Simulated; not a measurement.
# H_i (bond centre, by O) (+1) in a 80-atom cell of Al2O3 (R-3c), part 2 of 2

Aim: the structure, spin and electronic states of H_i (bond centre, by O) in Al2O3 (R-3c) with charge +1. The model is a cell of 80 host atoms with 1 H put in.

Plane-wave PAW DFT, PBEsol; relaxation and single points of a defect supercell at fixed charge in a uniform background.

So far: Set-up; Relaxation, PBEsol.

**2. Relaxation, PBEsol (continued)**

Level of this step: plane-wave PAW DFT, PBEsol; relaxation of all atoms of a defect supercell at fixed charge in a uniform background.

Relaxation path:

```csv
step,energy less that of the first step (eV),largest force component (eV/Å)
1,0.0000,33.8341
2,-6.3512,15.8205
3,-9.5333,6.0698
4,-10.5876,3.7608
5,-11.1508,2.2907
6,-11.4517,1.6813
7,-11.7491,1.3404
8,-12.0025,1.2789
9,-12.2432,1.1586
10,-12.4445,0.4927
11,-12.5185,0.2565
12,-12.5486,0.1599
13,-12.5668,0.4059
14,-12.5733,0.0241
15,-12.5733,0.0243
16,-12.5734,0.0187
```

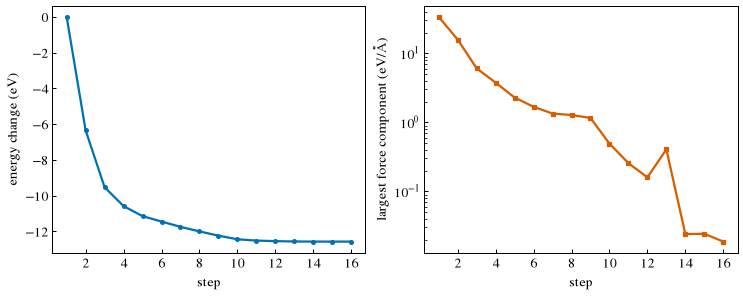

Energy and largest force along the relaxation.

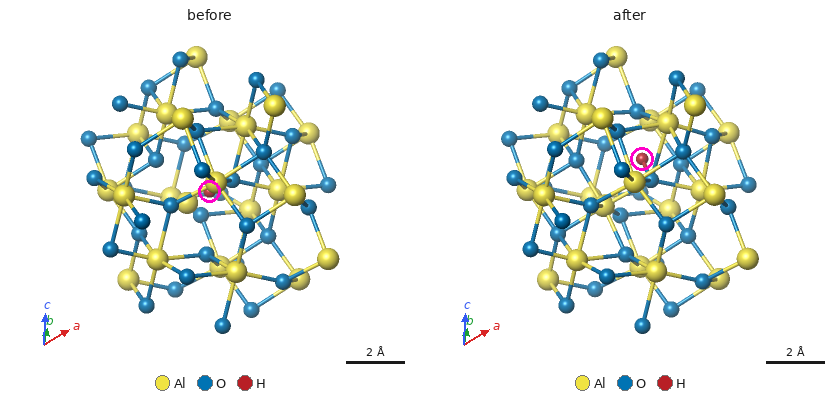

Before and after: the atoms that start within 5 Å of the centre. H81, which moves most, is ringed if it is among them.

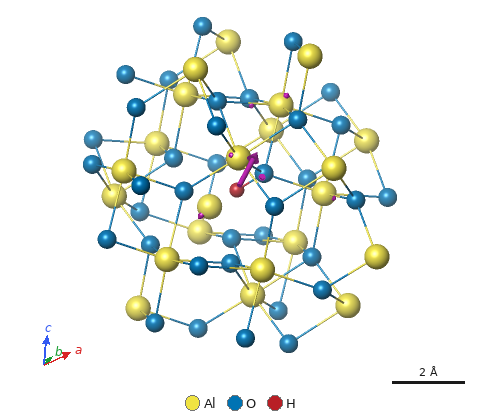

Displacements in the relaxation from the typed sites near the centre, scaled, the mean shift taken out; the longest in the cell stands for 1.29 Å.

The atoms that moved most (Å, from the sites as typed, ahead of the random displacement, the mean shift of all atoms taken out):

```csv
atom,dx,dy,dz,length
H81,0.101,-0.268,1.257,1.290
Al2,-0.106,0.034,-0.138,0.178
O49,-0.136,0.078,0.058,0.168
Al54,0.119,-0.081,0.050,0.152
O57,0.037,0.077,-0.083,0.119
Al41,0.034,0.086,0.035,0.099
Al53,0.000,-0.061,-0.051,0.079
Al1,-0.003,0.002,-0.067,0.067
```

The largest force component ends at 0.0187 eV/Å, within the tolerance of 0.02 eV/Å. The energy fell by 12.57 eV, counted from the randomly displaced start.

Neighbours of H81 at the end:

```csv
atom,distance (Å)
O49,1.020
O57,1.665
Al54,2.016
Al2,2.121
O65,2.167
O20,2.286
Al41,2.329
Al73,2.418
```

**3. Single point**

Defect states can disperse in a cell of this size, so the energy is taken again at a 2×2×2 shifted mesh, on the relaxed structure. This run also reports how far each state near the gap is spread.

The sampling is now a 2×2×2 shifted mesh.

File qp1.point/input.yaml:

```yaml
crystal:
  checkpoint: "../qp1.relax.run"
  host: checkpoint
total_charge: 1
basis:
  ecutwfc: 420
  xc_grid: 2
hamiltonian:
  xc: pbesol
kpoints:
  mp_grid: { grid: [2, 2, 2], shift: [0.5, 0.5, 0.5] }
scf:
  occupations: { method: fermi_dirac, width: 0.01 }
  max_iter: 80
output:
  forces: true
  eigenvalues: true
  charged_corrections:
    epsilon: [3.3, 3.3, 3.26]
    static_epsilon: [9.72, 9.72, 11.81]
    defect_position: [0.525524, 0.35206, 0.448988]
  eigenstates: { localisation: true }
  populations: true
  band_densities: [{ bands: [v1, v1] }, { bands: [c1, c1] }]
  write_density: true
  write_potential: true
  volumetric_format: npy
checkpoint:
  read: "../qp1.relax.run"
  write: "../qp1.point.run"
  compress: false
  write_wavefunctions: false
  write_every: 100000
```

Started as:

```bash
> dft run input.yaml --threads 8 --pin off --max-ram 22609MiB --backend cpu --events-out ev --progress --plain --runs-dir out
```

Numbers of over 12 decimals in the logs are rounded to 6 here.

The log of the run:

```text
[...]
crystal.checkpoint: the structure is that of <dir>, a `relax` run, at its step 16: its result, under pbesol at a charge of 1 e; 81 atoms read, 0 with a starting moment; crystal.structure_sha256 for this input is
[...]
Crystal: 81 atoms, lattice volume = 684.980 Å³
Basis set: ecut = 420 eV, 13367 PW (Γ), exchange–correlation on 144×144×144 points (8 copies of the dense FFT grid, shifted against one another)
Bands: 273, of which v1, the nominal top of the filled ones, is band 192 counted from 1 (191 counted from 0)
Symmetry: 1 space group operations
[...]
k-points: 4 of 8 (time reversal used)
[...]
iter 1 solved again at ethr=2.36e-7 eV; its pass at ethr=3.10e-3 eV (dr2=9.06e-4 eV) is discarded
[...]
SCF iter   6: F=-43855.587002 eV  HF=-43855.587002 eV  |F-HF|=2.69e-9  |Δ(HF+E_count)|=   6.89e-8  Δρ=1.18e-6  dr2=7.06e-9  ethr=2.60e-11  ⟨swp⟩=6.5  Hψ=6190  notcnv=0
SCF 1 converged in 6 iterations: F = -43855.587002 eV  dr2 = 7.06e-9
[...]
SCF converged after 6 iterations
Free energy (F): -43855.587002 eV
[...]
Internal energy: -43855.587002 eV  (E = F + TS)
E sigma→0 (E₀):  -43855.587002 eV
Fermi energy:    10.673878 eV
[...]
--- Forces (eV/Å), atoms counted from 1 ---
  atom   1  Al     0.00025504    -0.00186120     0.00651143
  atom   2  Al     0.01531179    -0.00274421     0.00452205
  [... 13 atoms left out ...]
  atom  16  O      0.00270277    -0.00038125    -0.00666406
  [... 1 atom left out ...]
  atom  18  O     -0.00628720     0.00530188    -0.00288583
  [... 1 atom left out ...]
  atom  20  O     -0.01657613     0.00500763     0.00017766
  [... 5 atoms left out ...]
  atom  26  O      0.00231650     0.00976801     0.00449825
  [... 14 atoms left out ...]
  atom  41  Al    -0.00432761    -0.01372992     0.00094978
  [... 5 atoms left out ...]
  atom  47  O     -0.00361181    -0.00530699     0.00038790
  [... 1 atom left out ...]
  atom  49  O      0.02845091    -0.00965067    -0.03688175
  [... 3 atoms left out ...]
  atom  53  Al    -0.01335412     0.01184055     0.02116833
  [... 27 atoms left out ...]
  atom  81  H     -0.02191189    -0.00069803     0.01484427
  max |Σ_I F_I| component: 3.09e-6 eV/Å
[...]
F Makov-Payne    = n/a  (the rows are of the electrons' constant alone; dft place-levels tells what screens the charge)
[...]
--- Band table (eV) ---
[...]
[... further k-points left out ...]
--- Löwdin populations: 81 sites ---
  site symbol       q [e]
     0     Al      1.7201
     1     Al      1.7382
  [... 13 atoms left out ...]
    15      O      6.7717
  [... 1 atom left out ...]
    17      O      6.7725
  [... 1 atom left out ...]
    19      O      6.7747
  [... 5 atoms left out ...]
    25      O      6.7773
  [... 14 atoms left out ...]
    40     Al      1.7276
  [... 5 atoms left out ...]
    46      O      6.7756
  [... 1 atom left out ...]
    48      O      6.6401
  [... 3 atoms left out ...]
    52     Al      1.7119
  [... 27 atoms left out ...]
    80      H      0.6246
  spilling = 0.008029 (of n_electrons = 384.000000)
--- Band densities, each state counted as filled ---
  window                                       electrons  max residual (eV)  cut levels
  bands: [v1, v1]                               2.000000             1.7e-9           0
  bands: [c1, c1]                               2.000000             1.0e-4           0
```

Wall time 40 s (8 threads of Arm Neoverse V2, shared host); peak memory 3.7 GiB; 5.1 min of CPU time.

In the SCF lines HF is the Harris–Foulkes energy and dr2 the Hartree energy of the density residual, in eV; the loop may stop once dr2 is under the threshold and the program's other checks hold. Hψ counts applications of the Hamiltonian.

Under PBEsol at a 2×2×2 shifted mesh the largest force component on this structure is 0.04 eV/Å.

States next to the filling edge at the first k-point, on the run's own zero (eigenstates.tsv). The participation number counts the atoms that a state is spread over, of 81; bands count from 0.

```csv
spin,band,energy (eV),occupation,participation,largest share on,share
both,186,7.306,2.00,39.6,O56,0.06
both,187,7.321,2.00,33.4,O40,0.06
both,188,7.338,2.00,42.0,O75,0.05
both,189,7.357,2.00,37.5,O67,0.05
both,190,7.509,2.00,49.2,O70,0.03
both,191,7.522,2.00,49.3,O68,0.03
both,192,13.823,0.00,78.8,H81,0.02
both,193,15.292,0.00,72.7,H81,0.04
both,194,16.051,0.00,18.2,H81,0.19
both,195,16.388,0.00,68.2,Al54,0.03
both,196,16.497,0.00,69.7,Al54,0.03
```

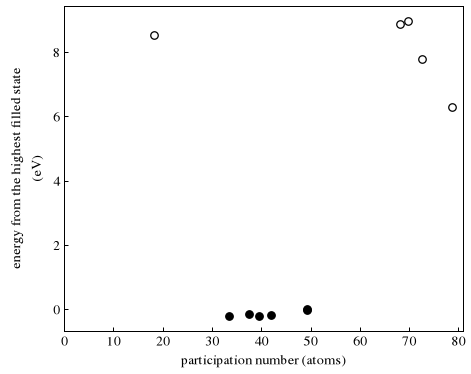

States next to the filling edge at the first k-point: energy against spread. Filled marks are occupied, open marks empty.

Under PBEsol at the first k-point of a 2×2×2 shifted mesh, the highest filled state is spread over 49 of 81 atoms, and the lowest empty one, 6.30 eV above it, is spread over 79 of 81 atoms.

Löwdin populations of the atoms near the centre, and their excess over far atoms of the same element, which can also hold differences between inequivalent host sites (the log counts sites from 0):

```csv
atom,distance from the centre (Å),electrons,excess
O49,0.84,6.640,-0.135
Al2,1.09,1.738,0.012
H81,1.29,0.625,-
O18,2.13,6.773,-0.002
O20,2.21,6.775,0.000
O47,2.22,6.776,0.001
O26,2.24,6.777,0.002
Al53,2.29,1.712,-0.014
```

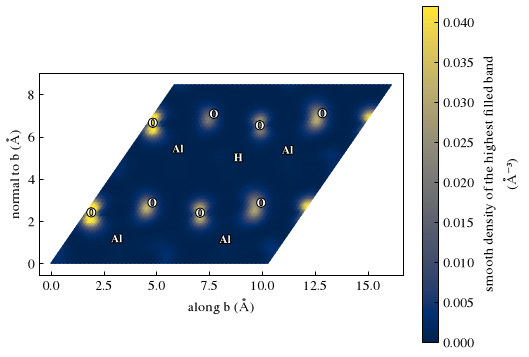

Smooth density of the highest filled band in the bc plane at fractional x = 0.526, through the centre, with atoms of O and Al and H within 0.45 Å of it.

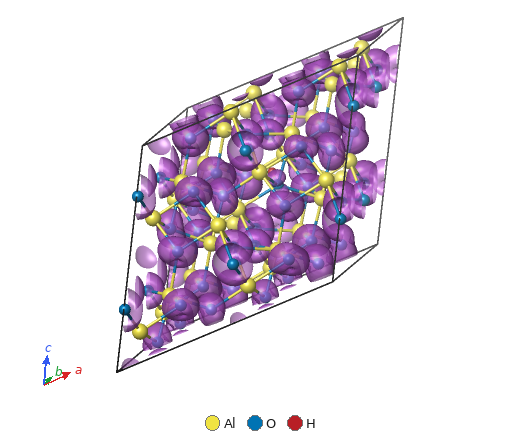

Surface of smooth density of the highest filled band = 0.0063 Å⁻³, which holds about 70 % of the integral of its size.

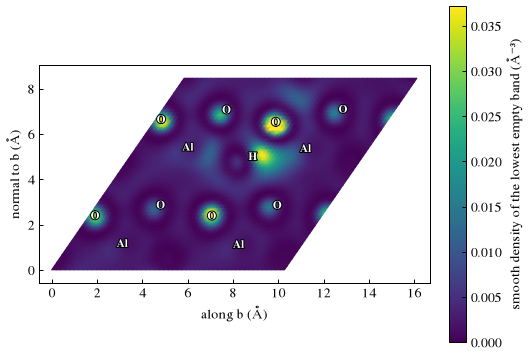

Smooth density of the lowest empty band in the bc plane at fractional x = 0.526, through the centre, with atoms of O and Al and H within 0.45 Å of it.

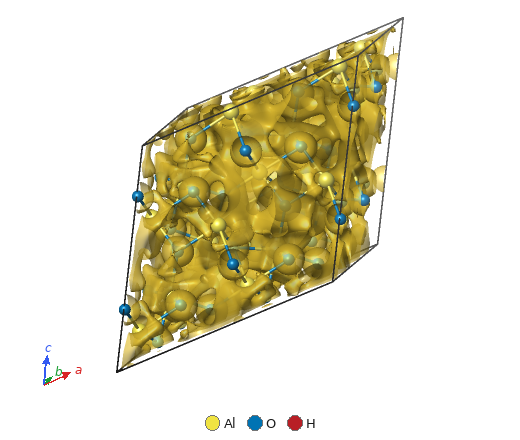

Surface of smooth density of the lowest empty band = 0.0025 Å⁻³, which holds about 70 % of the integral of its size.

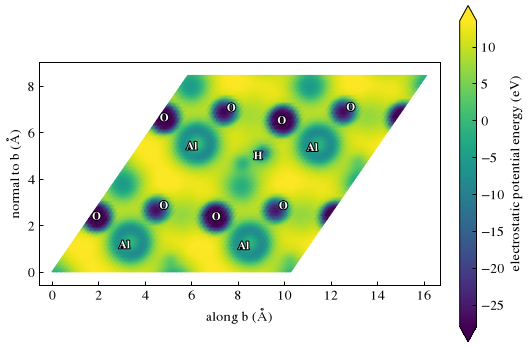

Electrostatic potential energy in the bc plane at fractional x = 0.526, through the centre, with atoms of O and Al and H within 0.45 Å of it. With pseudopotentials it is smooth inside the atoms' cores, unlike the true potential.

From the caveats of place-levels on the PBEsol run of this state at a 2×2×2 shifted mesh, each cut to its opening words:

- charge +1: it parts from the run at its places by a charge that spreads by about 2.7 Å along one vector (1.4 Å or more is wide), by its potential at epsilon [3.3, 3.3, [...]
- charge +1: its displacements don't fall off away from the defect: farther atoms stand 0.012 Å off the host's places

**4. Results**

```json
{
  "charge": "+1",
  "total moment": "none, the run has no spin polarisation",
  "energy gained in the first finished relaxation of this state as set up": "12.57 eV, from the start as set up",
  "largest displacement from the places given at the start": "1.29 Å",
  "neighbours of H81": "O 1.02, O 1.67, Al 2.02, Al 2.12, O 2.17, O 2.29, Al 2.33 Å",
  "highest filled state at the first k-point": "spread over 49 of 81 atoms",
  "lowest empty state at the first k-point": "6.30 eV above it, spread over 79 of 81 atoms"
}
```

What this shows: At charge +1 the cell relaxes by 12.57 eV from its start (a figure that depends in part on that start) in its first finished relaxation; after the last one (PBEsol) atoms stand up to 1.29 Å from the places given at the start; at the first k-point the highest filled state is spread over 49 of 81 atoms and the lowest empty one lies 6.30 eV above it. place-levels (PBEsol) holds charge +1 at 0 μB, and puts (+1/0) at 4.81 eV (no change of the lowest state) above the valence top, with a gap of 6.03 eV. The energy fell by 12.573 eV from the randomly displaced start; against the sites as typed, H81 ends farthest off, by 1.29 Å, once the mean shift is taken out. H81 ends 1.29 Å from where it was put, so the defect's name tells the start alone. Against a neutral run at the same places, place-levels reads the difference in charge as wide (2.69 Å where it is widest against the cell, wide from 1.36 Å); the carrier so read can be that of either run. Keep in mind: PBEsol makes the gap too small and tends to spread out bound carriers.

[Logs are printed without paths, hosts, clocks, repeated set-up lines and the standing remarks that a program may print on its own settings, such as how far it seeks lower states.]

[Hosts, paths, dates, database ids (printed as entryN), source tags and the programs' standing remarks are cut or masked in the printed files.]

[A defect's name tells the site on which it was built; relaxed atoms can leave that site.]

[For some hosts the program warned that the k-mesh of the response run may be too coarse for force constants and the static dielectric constant; such warnings are not shown here.]
